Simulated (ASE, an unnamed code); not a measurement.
# I4/mmm (COD entry) LuAl8Fe4, displaced supercell (78 atoms): cheaper and dearer calculations compared, part 2 of 3

Aim: see how far forces, energy and pressure of I4/mmm (COD entry) LuAl8Fe4, displaced supercell (78 atoms) move when the settings change, and what each change costs. A setting counts as converged where the r.m.s. difference of forces stays under 1 % of the r.m.s. force.

unnamed code; Kohn-Sham DFT, PBE, PAW (set soft_2), plane waves.

The cell: 6 Lu, 48 Al and 24 Fe. No spin–orbit coupling is included.

So far. Step 2 (Plane-wave single point): The r.m.s. force component of 0.28 eV/Å and the pressure of -2.4 GPa set the scale for the differences below.

## 3. Functional PBEsol

PBEsol restores the gradient expansion of exchange for slowly varying densities and usually gives shorter bonds in solids than PBE.

This step: Kohn-Sham DFT, PBEsol, PAW (set soft_2), plane waves (unnamed code).

input.yaml reads:

```yaml
crystal:
  lattice:
    - [8.7256, 0.0, 0.0]
    - [0.0, 8.7256, 0.0]
    - [0.0, 0.0, 15.1323]
  atoms:
    [... the 78 atom lines of step 2 ...]
magnetization:
  spin_polarized: true
kpoints:
  mp_grid: { grid: [2, 2, 1] }
hamiltonian:
  xc: pbesol
scf:
  occupations: { method: fermi_dirac, width: 0.1 }
  lower_state_search: "off"
output:
  forces: true
  stress: true
  populations: true
  dos:
    method: { smearing: { sigma: 0.1 } }
    de: 0.1
    projected: { site_lists: { Al: [Al], Fe: [Fe], Lu: [Lu] } }
  eigenvalues: true
```

Run with:

```bash
> dft run input.yaml --threads 4 --pin off --max-ram 8192MiB --backend cpu --events-out ev --progress --plain --runs-dir out
```

Numbers of over 12 decimals in the logs are rounded to 6 here.

Output:

```text
[...]
Crystal: 78 atoms, lattice volume = 1152.114 Å³
Basis set: ecut = 420 eV, 22571 PW (Γ), exchange–correlation on 120×120×216 points (8 copies of the dense FFT grid, shifted against one another)
Bands: 445, of which v1, the nominal top of the filled ones, is band 339 counted from 1 (338 counted from 0)
Symmetry: 1 space group operations
[...]
k-points: 4
[...]
Starting moments: Σ|m| = 55.2 μB on 24 of 78 sites
[...]
SCF iter   1: F=—  HF=-219666.260283 eV  |F-HF|=—  |Δ(HF+E_count)|=         —  Δρ=4.40e-2 (↑3.54e-2 ↓4.40e-2)  dr2=6.96e1  dr2_m=1.18e1  M=35.188 μB ∫|m|=41.505 μB  β_m=0.30  ethr=3.10e-3  ⟨swp⟩=9.6  Hψ=18457  notcnv=0  defer=37
[...]
SCF iter   3: F=—  HF=-219657.211884 eV  |F-HF|=—  |Δ(HF+E_count)|=    3.81e0  Δρ=3.45e-2 (↑2.24e-2 ↓3.45e-2)  dr2=4.26e1  dr2_m=4.29e0  M=33.801 μB ∫|m|=41.198 μB  β_m=0.30  ethr=3.10e-3  ⟨swp⟩=3.0  Hψ=5284  notcnv=0  defer=355
[...]
SCF iter  11: F=—  HF=-219651.840637 eV  |F-HF|=—  |Δ(HF+E_count)|=   1.25e-2  Δρ=2.90e-3 (↑2.33e-3 ↓2.90e-3)  dr2=1.98e-2  dr2_m=6.90e-2  M=32.766 μB ∫|m|=41.102 μB  β_m=0.30  ethr=2.06e-6  ⟨swp⟩=2.0  Hψ=4738  notcnv=0  defer=342
[...]
SCF iter  13: F=—  HF=-219651.904477 eV  |F-HF|=—  |Δ(HF+E_count)|=   5.35e-2  Δρ=6.68e-3 (↑3.53e-3 ↓6.68e-3)  dr2=1.30e0  dr2_m=5.58e-2  M=32.486 μB ∫|m|=40.738 μB  β_m=0.11  ethr=2.06e-6  ⟨swp⟩=2.8  Hψ=6567  notcnv=0  defer=342  recentre
[...]
SCF iter  35: F=—  HF=-219651.866905 eV  |F-HF|=—  |Δ(HF+E_count)|=   1.08e-8  Δρ=2.72e-6 (↑1.73e-6 ↓2.72e-6)  dr2=1.91e-7  dr2_m=1.79e-8  M=31.966 μB ∫|m|=39.903 μB  β_m=0.25  ethr=1.47e-11  ⟨swp⟩=16.5  Hψ=21287  notcnv=0
SCF iter  36: F=-219651.866905 eV  HF=-219651.866905 eV  |F-HF|=7.05e-8  |Δ(HF+E_count)|=   1.41e-8  Δρ=1.81e-6 (↑1.23e-6 ↓1.81e-6)  dr2=7.78e-8  dr2_m=1.14e-8  M=31.966 μB ∫|m|=39.903 μB  ethr=1.47e-11  ⟨swp⟩=2.4  Hψ=10102  notcnv=0
SCF 1 converged in 36 iterations: F = -219651.866905 eV  dr2 = 7.78e-8
[...]
SCF converged after 36 iterations
Magnetization: 31.9661 μB (354.9831 up, 323.0169 down)
Absolute magnetization: 39.9227 μB (∫|ρ↑−ρ↓|, with the PAW one-centre terms)
[...]
Per-site moments (μB) at R_I (Å): [(-0.049505, 1.202532), (-0.043926, 1.178088), (-0.029797, 1.031240), (-0.029110, 1.024603), (-0.032067, 1.043140), [...]
Free energy (F): -219651.866905 eV
[...]
Internal energy: -219650.468867 eV  (E = F + TS)
E sigma→0 (E₀):  -219651.167886 eV
Entropy (-TS):   -1.398038 eV (-17.924 meV/atom)
Fermi energy:    11.632850 eV
[...]
Σ components = -219651.866905   (vs F -219651.866905, Δ=0.00e0)
--- Forces (eV/Å), atoms counted from 1 ---
  atom   1  Lu    -0.32577325     0.02559972    -0.13321030
  atom   2  Lu    -0.23305392    -0.74942048     0.08202695
  atom   3  Al     0.02289184     0.02427114     0.55745318
  atom   4  Al     0.35374701    -0.34986380     0.21379788
[...]
atom  78  Fe    -0.15801723    -0.05969092    -0.18086454
  max |Σ_I F_I| component: 2.59e-5 eV/Å
--- Stress (GPa, compression-positive) ---
       -6.037082      -0.047016       0.091398
       -0.047016      -6.053898      -0.029532
        0.091398      -0.029532      -6.297396
  P = ⅓ Tr σ = -6.1295 GPa (-61.295 kbar)
--- Band table (eV; the first three rows and the last of 8) ---
[...]
--- Löwdin populations: 78 sites ---
  site symbol       q [e]    m [muB]
     0     Lu     24.8607    -0.1081
     1     Lu     24.8502    -0.1036
     2     Al      3.1346    -0.0583
[...]
77     Fe     15.5958     1.5241
  spilling = 0.006854 (of n_electrons = 678.000000)
```

Run time: 6.7 min. Hardware: 4 threads of Arm Neoverse V2, shared host; peak memory 6 GiB; 26 min of CPU time.

Forces differ from the reference by 34 meV/Å r.m.s., 12 % of their size; the pressure by -3.8 GPa.

## 4. Dispersion D3(BJ)+ATM

Semilocal functionals miss long-range dispersion, so a term for it is added. Such a term doesn't depend on the density, so the levels stay.

This step: Kohn-Sham DFT, PBE+D3(BJ) with three-body term, PAW (set soft_2), plane waves (unnamed code).

input.yaml: that of step 3 with these lines changed.

```diff
@@ -12,3 +12,4 @@
 hamiltonian:
-  xc: pbesol
+  xc: pbe
+  dispersion: d3bjatm
 scf:
@@ -19,5 +20,5 @@
   stress: true
-  populations: true
+  populations: intrinsic
   dos:
-    method: { smearing: { sigma: 0.1 } }
+    method: { smearing: { sigma: 0.08 } }
     de: 0.1
```

Output:

```text
[...]
Crystal: 78 atoms, lattice volume = 1152.114 Å³
Basis set: ecut = 420 eV, 22571 PW (Γ), exchange–correlation on 120×120×216 points (8 copies of the dense FFT grid, shifted against one another)
Bands: 445, of which v1, the nominal top of the filled ones, is band 339 counted from 1 (338 counted from 0)
Symmetry: 1 space group operations
[...]
k-points: 4
[...]
Starting moments: Σ|m| = 55.2 μB on 24 of 78 sites
[...]
SCF iter   1: F=—  HF=-221797.652138 eV  |F-HF|=—  |Δ(HF+E_count)|=         —  Δρ=4.80e-2 (↑3.06e-2 ↓4.80e-2)  dr2=7.60e1  dr2_m=1.18e1  M=35.020 μB ∫|m|=41.401 μB  β_m=0.30  ethr=3.10e-3  ⟨swp⟩=9.4  Hψ=18284  notcnv=0  defer=35
[...]
SCF iter   3: F=—  HF=-221790.220117 eV  |F-HF|=—  |Δ(HF+E_count)|=    2.64e0  Δρ=2.86e-2 (↑2.22e-2 ↓2.86e-2)  dr2=3.29e1  dr2_m=3.81e0  M=34.117 μB ∫|m|=41.818 μB  β_m=0.30  ethr=3.10e-3  ⟨swp⟩=3.0  Hψ=5134  notcnv=0  defer=359
[...]
SCF iter  11: F=—  HF=-221784.805252 eV  |F-HF|=—  |Δ(HF+E_count)|=   1.47e-2  Δρ=2.47e-3 (↑2.33e-3 ↓2.47e-3)  dr2=1.33e-2  dr2_m=5.82e-2  M=33.362 μB ∫|m|=42.157 μB  β_m=0.30  ethr=3.01e-6  ⟨swp⟩=2.0  Hψ=4610  notcnv=0  defer=342
[...]
SCF iter  13: F=—  HF=-221784.852677 eV  |F-HF|=—  |Δ(HF+E_count)|=   3.67e-2  Δρ=5.15e-3 (↑2.79e-3 ↓5.15e-3)  dr2=7.49e-1  dr2_m=3.85e-2  M=33.121 μB ∫|m|=41.860 μB  β_m=0.14  ethr=1.96e-6  ⟨swp⟩=2.5  Hψ=6331  notcnv=0  defer=342  recentre
[...]
SCF iter  36: F=—  HF=-221784.833665 eV  |F-HF|=—  |Δ(HF+E_count)|=   7.28e-8  Δρ=2.13e-6 (↑1.26e-6 ↓2.13e-6)  dr2=1.13e-7  dr2_m=9.78e-9  M=32.694 μB ∫|m|=41.171 μB  β_m=0.21  ethr=1.47e-11  ⟨swp⟩=2.0  Hψ=5970  notcnv=0
SCF iter  37: F=-221784.833665 eV  HF=-221784.833665 eV  |F-HF|=7.28e-9  |Δ(HF+E_count)|=   4.42e-9  Δρ=1.09e-6 (↑8.08e-7 ↓1.09e-6)  dr2=1.64e-8  dr2_m=6.05e-9  M=32.694 μB ∫|m|=41.171 μB  ethr=1.47e-11  ⟨swp⟩=4.0  Hψ=10150  notcnv=0
SCF 1 converged in 37 iterations: F = -221784.833665 eV  dr2 = 1.64e-8
[...]
SCF converged after 37 iterations
Magnetization: 32.6943 μB (355.3472 up, 322.6528 down)
Absolute magnetization: 41.1919 μB (∫|ρ↑−ρ↓|, with the PAW one-centre terms)
[...]
Per-site moments (μB) at R_I (Å): [(-0.052507, 1.202532), (-0.046332, 1.178088), (-0.030920, 1.031240), (-0.030269, 1.024603), (-0.033226, 1.043140), [...]
Free energy (F): -221784.833665 eV
[...]
Internal energy: -221783.455667 eV  (E = F + TS)
E sigma→0 (E₀):  -221784.144666 eV
Entropy (-TS):   -1.377998 eV (-17.667 meV/atom)
Fermi energy:    11.746964 eV
[...]
Σ components = -221784.833665   (vs F -221784.833665, Δ=0.00e0)
--- Forces (eV/Å), atoms counted from 1 ---
  atom   1  Lu    -0.35058959     0.01902684    -0.13310862
  atom   2  Lu    -0.24840581    -0.79046822     0.09232582
  atom   3  Al     0.01798935     0.02443414     0.56539304
  atom   4  Al     0.36492123    -0.36605809     0.21120069
[...]
atom  78  Fe    -0.16161749    -0.05350843    -0.20703312
  max |Σ_I F_I| component: 1.25e-5 eV/Å
--- Stress (GPa, compression-positive) ---
       -5.870683      -0.041357       0.090095
       -0.041357      -5.883474      -0.029348
        0.090095      -0.029348      -5.897984
  P = ⅓ Tr σ = -5.8840 GPa (-58.840 kbar)
--- Band table (eV; the first three rows and the last of 8) ---
[...]
--- intrinsic populations: 78 sites ---
  site symbol       q [e]    m [muB]
     0     Lu     24.8860    -0.1184
     1     Lu     24.8744    -0.1126
     2     Al      3.1735    -0.0595
[...]
77     Fe     15.6920     1.5531
  spilling = 0.000000 (of n_electrons = 678.000000)
```

Run time: 7.1 min. Hardware: 4 threads; peak memory 6 GiB.

Forces differ from the reference by 1.9 meV/Å r.m.s., 0.69 % of their size; the pressure by -3.5 GPa.

## 5. Functional RPBE

This functional strengthens the gradient correction of exchange, which tends to weaken binding against PBE.

This step: Kohn-Sham DFT, RPBE, PAW (set soft_2), plane waves (unnamed code).

input.yaml, the sections that differ from step 4:

```yaml
hamiltonian:
  xc: rpbe
output:
  forces: true
  stress: true
  populations: true
  dos:
    method: { smearing: { sigma: 0.15 } }
    de: 0.1
    projected: { site_lists: { Al: [Al], Fe: [Fe], Lu: [Lu] } }
  eigenvalues: true
# crystal, magnetization, kpoints, scf: as in step 4
```

Output:

```text
[...]
Crystal: 78 atoms, lattice volume = 1152.114 Å³
Basis set: ecut = 420 eV, 22571 PW (Γ), exchange–correlation on 120×120×216 points (8 copies of the dense FFT grid, shifted against one another)
Bands: 445, of which v1, the nominal top of the filled ones, is band 339 counted from 1 (338 counted from 0)
Symmetry: 1 space group operations
[...]
k-points: 4
[...]
Starting moments: Σ|m| = 55.2 μB on 24 of 78 sites
[...]
SCF iter   1: F=—  HF=-222098.822896 eV  |F-HF|=—  |Δ(HF+E_count)|=         —  Δρ=4.85e-2 (↑2.90e-2 ↓4.85e-2)  dr2=7.78e1  dr2_m=1.12e1  M=35.287 μB ∫|m|=41.732 μB  β_m=0.30  ethr=3.10e-3  ⟨swp⟩=9.2  Hψ=18238  notcnv=0  defer=47
[...]
SCF iter   3: F=—  HF=-222092.395776 eV  |F-HF|=—  |Δ(HF+E_count)|=    2.38e0  Δρ=2.86e-2 (↑2.11e-2 ↓2.86e-2)  dr2=3.33e1  dr2_m=3.54e0  M=34.494 μB ∫|m|=42.423 μB  β_m=0.30  ethr=3.10e-3  ⟨swp⟩=3.4  Hψ=4669  notcnv=0  defer=367
[...]
SCF iter  13: F=—  HF=-222087.142896 eV  |F-HF|=—  |Δ(HF+E_count)|=   5.89e-3  Δρ=1.45e-3 (↑1.38e-3 ↓1.45e-3)  dr2=1.40e-3  dr2_m=2.08e-2  M=33.933 μB ∫|m|=43.250 μB  β_m=0.30  ethr=9.12e-7  ⟨swp⟩=2.0  Hψ=5598  notcnv=0  defer=346
[...]
SCF iter  15: F=—  HF=-222087.156458 eV  |F-HF|=—  |Δ(HF+E_count)|=   9.56e-3  Δρ=2.28e-3 (↑1.30e-3 ↓2.28e-3)  dr2=1.32e-1  dr2_m=1.06e-2  M=33.791 μB ∫|m|=43.078 μB  β_m=0.30  ethr=2.06e-7  ⟨swp⟩=2.2  Hψ=6100  notcnv=0  defer=346  recentre
[...]
SCF iter  34: F=—  HF=-222087.154463 eV  |F-HF|=—  |Δ(HF+E_count)|=   3.73e-8  Δρ=2.31e-6 (↑1.34e-6 ↓2.31e-6)  dr2=1.53e-7  dr2_m=6.16e-9  M=33.584 μB ∫|m|=42.726 μB  β_m=0.21  ethr=1.81e-11  ⟨swp⟩=2.0  Hψ=5804  notcnv=0
SCF iter  35: F=-222087.154463 eV  HF=-222087.154463 eV  |F-HF|=7.28e-8  |Δ(HF+E_count)|=   1.40e-9  Δρ=1.54e-6 (↑1.01e-6 ↓1.54e-6)  dr2=7.48e-8  dr2_m=2.87e-9  M=33.584 μB ∫|m|=42.726 μB  ethr=1.47e-11  ⟨swp⟩=4.1  Hψ=11280  notcnv=0
SCF 1 converged in 35 iterations: F = -222087.154463 eV  dr2 = 7.48e-8
[...]
SCF converged after 35 iterations
Magnetization: 33.5844 μB (355.7922 up, 322.2078 down)
Absolute magnetization: 42.7495 μB (∫|ρ↑−ρ↓|, with the PAW one-centre terms)
[...]
Per-site moments (μB) at R_I (Å): [(-0.057541, 1.202532), (-0.050846, 1.178088), (-0.032918, 1.031240), (-0.032226, 1.024603), (-0.035344, 1.043140), [...]
Free energy (F): -222087.154463 eV
[...]
Internal energy: -222085.790418 eV  (E = F + TS)
E sigma→0 (E₀):  -222086.472440 eV
Entropy (-TS):   -1.364045 eV (-17.488 meV/atom)
Fermi energy:    11.865412 eV
[...]
Σ components = -222087.154463   (vs F -222087.154463, Δ=0.00e0)
--- Forces (eV/Å), atoms counted from 1 ---
  atom   1  Lu    -0.37133475     0.01656009    -0.13780111
  atom   2  Lu    -0.26049542    -0.82629308     0.10204647
  atom   3  Al     0.02591544     0.02567332     0.58461344
  atom   4  Al     0.36981185    -0.38258194     0.21454961
[...]
atom  78  Fe    -0.16788476    -0.05371657    -0.22231553
  max |Σ_I F_I| component: 1.20e-5 eV/Å
--- Stress (GPa, compression-positive) ---
        0.726645      -0.036745       0.091561
       -0.036745       0.715123      -0.030020
        0.091561      -0.030020       0.620313
  P = ⅓ Tr σ = 0.6874 GPa (6.874 kbar)
--- Band table (eV; the first three rows and the last of 8) ---
[...]
--- Löwdin populations: 78 sites ---
  site symbol       q [e]    m [muB]
     0     Lu     24.8317    -0.1290
     1     Lu     24.8211    -0.1231
     2     Al      3.1468    -0.0640
[...]
77     Fe     15.5770     1.6159
  spilling = 0.006952 (of n_electrons = 678.000000)
```

Run time: 6.6 min. Hardware: 4 threads; peak memory 6 GiB.

Forces differ from the reference by 24 meV/Å r.m.s., 8.5 % of their size; the pressure by +3.0 GPa.

## 6. Cutoff 200 eV

A lower cutoff means fewer plane waves; the question is what that does to the forces. It goes from 420 to 200 eV.

This step: Kohn-Sham DFT, PBE, PAW (set soft_2), plane waves (unnamed code).

input.yaml: that of step 5 with these lines changed.

```diff
@@ -12,3 +12,3 @@
 hamiltonian:
-  xc: rpbe
+  xc: pbe
 scf:
@@ -19,3 +19,3 @@
   stress: true
-  populations: true
+  populations: intrinsic
   dos:
@@ -25 +25,3 @@
   eigenvalues: true
+basis:
+  ecutwfc: "200 eV"
```

Output:

```text
Warning: basis.ecutwfc = 200 eV is below the records' recommended 420 eV, and the density's cutoff is lower with it unless basis.ecutrho_ratio is high enough to keep the records' density cutoff: compare with a run at a higher cutoff
[...]
Crystal: 78 atoms, lattice volume = 1152.114 Å³
Basis set: ecut = 200 eV, 7407 PW (Γ), exchange–correlation on 90×90×144 points (8 copies of the dense FFT grid, shifted against one another)
Bands: 445, of which v1, the nominal top of the filled ones, is band 339 counted from 1 (338 counted from 0)
Symmetry: 1 space group operations
[...]
k-points: 4
[...]
Starting moments: Σ|m| = 55.2 μB on 24 of 78 sites
[...]
SCF iter   1: F=—  HF=-221392.777990 eV  |F-HF|=—  |Δ(HF+E_count)|=         —  Δρ=1.01e-1 (↑1.01e-1 ↓6.04e-2)  dr2=1.51e2  dr2_m=7.36e0  M=42.282 μB ∫|m|=49.034 μB  β_m=0.30  ethr=3.10e-3  ⟨swp⟩=6.9  Hψ=14127  notcnv=0  defer=14
[...]
SCF iter  34: F=-221313.519991 eV  HF=-221313.519991 eV  |F-HF|=2.15e-8  |Δ(HF+E_count)|=   6.16e-8  Δρ=1.22e-6 (↑6.49e-7 ↓1.22e-6)  dr2=2.62e-8  dr2_m=5.26e-9  M=39.931 μB ∫|m|=50.152 μB  ethr=1.47e-11  ⟨swp⟩=1.0  Hψ=7934  notcnv=0
SCF 1 converged in 34 iterations: F = -221313.519991 eV  dr2 = 2.62e-8
[...]
SCF converged after 34 iterations
Magnetization: 39.9308 μB (358.9654 up, 319.0346 down)
Absolute magnetization: 50.1681 μB (∫|ρ↑−ρ↓|, with the PAW one-centre terms)
[...]
Per-site moments (μB) at R_I (Å): [(-0.061699, 1.202532), (-0.054651, 1.178088), (-0.033229, 1.031240), (-0.032527, 1.024603), (-0.034625, 1.043140), [...]
Free energy (F): -221313.519991 eV
[...]
Internal energy: -221312.038004 eV  (E = F + TS)
E sigma→0 (E₀):  -221312.778998 eV
Entropy (-TS):   -1.481987 eV (-19.000 meV/atom)
Fermi energy:    11.800298 eV
[...]
--- Forces (eV/Å), atoms counted from 1 ---
  atom   1  Lu    -0.46054540    -0.01645949    -0.09012429
  atom   2  Lu    -0.29378775    -0.91607740     0.14251122
  atom   3  Al    -0.06350792     0.05402477     0.64851688
  atom   4  Al     0.47951917    -0.49060426     0.21200458
  atom   5  Al     0.09920269    -0.31330056     0.34206441
  atom   6  Al    -0.83131144     0.37651786    -0.64864819
  atom   7  Al    -0.02977475     0.61649132    -0.15219193
  atom   8  Al    -0.02541695    -0.15323254    -0.06016993
  atom   9  Al     0.10890477     0.15583894    -0.13121715
  atom  10  Al     0.20255765     0.11173829    -0.28336622
  atom  11  Al    -0.23871763     0.06945119    -0.05541387
  atom  12  Al     0.64553460    -0.17663247    -0.18053070
  atom  13  Al    -0.44554305     0.30872547    -0.18256926
  atom  14  Al     0.30043095     0.40776557    -0.56255584
[...]
atom  77  Fe    -0.28313478     0.23694292    -0.23206492
  atom  78  Fe    -0.10640138    -0.12105858     0.47451811
  max |Σ_I F_I| component: 2.75e-4 eV/Å
--- Stress (GPa, compression-positive) ---
        0.050406      -0.072501       0.076705
       -0.072501      -0.024027      -0.004753
        0.076705      -0.004753      -2.383511
  P = ⅓ Tr σ = -0.7857 GPa (-7.857 kbar)
--- Band table (eV; the first three rows and the last of 8) ---
[...]
--- intrinsic populations: 78 sites ---
  site symbol       q [e]    m [muB]
     0     Lu     24.8871    -0.1372
     1     Lu     24.8780    -0.1318
     2     Al      3.1351    -0.0528
[...]
77     Fe     15.7720     1.8804
  spilling = 0.000000 (of n_electrons = 678.000000)
```

It took 2.2 min on 4 threads; peak memory 3.6 GiB; 8.4 min of CPU time.

The program notes that the cutoff lies under the one recommended for these potentials.

Forces differ from the reference by 183 meV/Å r.m.s., 65 % of their size; the energy by +5706 meV/atom and the pressure by +1.6 GPa. The magnetic state differs (moment 39.9 against 32.7 μB, single sites by up to 0.4 μB), so this needn't be the setting's effect alone.

## 7. All settings compared

Each row is set against the plane-wave reference (Kohn-Sham DFT, PBE, PAW (set soft_2), plane waves; r.m.s. force component 0.282 eV/Å). Energies are set beside the reference only for runs with its functional, potentials and electron count. The program adds a Pulay correction for the finite basis to its stress, so pressure follows the cutoff otherwise than in a code without one. Times are for 4 threads of Arm Neoverse V2, shared host. The reference's time includes ELF and grids, which some other runs skip.

```
                  run  Δ force, r.m.s. (meV/Å)  share of r.m.s. force (%)  Δ energy (meV/atom)  Δ pressure (GPa)  cycles     time  host memory (GiB)  moment (μB)
            reference                        -                          -                    -                 -      37  7.7 min                6.0         32.7
    functional PBEsol                     34.1                       12.1                    -             -3.77      36  6.7 min                6.0         32.0
dispersion D3(BJ)+ATM                     1.93                      0.685                    -             -3.53      37  7.1 min                6.0         32.7
      functional RPBE                     23.9                       8.49                    -              3.04      35  6.6 min                6.0         33.6
      cutoff 200 eV †                      183                       65.0                 5706              1.57      34  2.2 min                3.6         39.9
```

† The run ended on another magnetic state or by a fallback minimiser, so its differences needn't be the setting's alone.

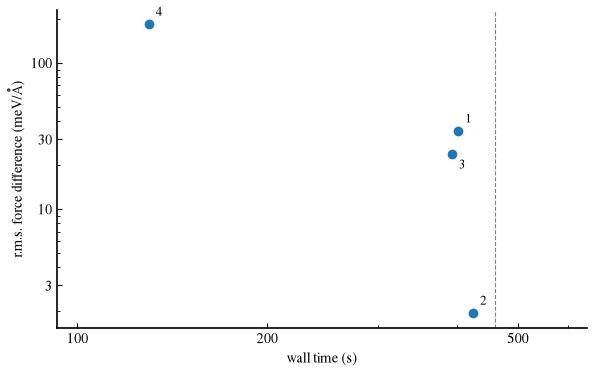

Force difference from the reference against wall time; the dashed line marks the reference's time. Points: 1 functional PBEsol; 2 dispersion D3(BJ)+ATM; 3 functional RPBE; 4 cutoff 200 eV.

(Continued in part 3 of 3.)

[Logs are printed without paths, hosts, clocks, repeated set-up lines and the standing remarks that a program may print on its own settings, such as how far it seeks lower states.]

[Hosts, paths, dates, database ids (printed as entryN), source tags and the programs' standing remarks are cut or masked in the printed files.]
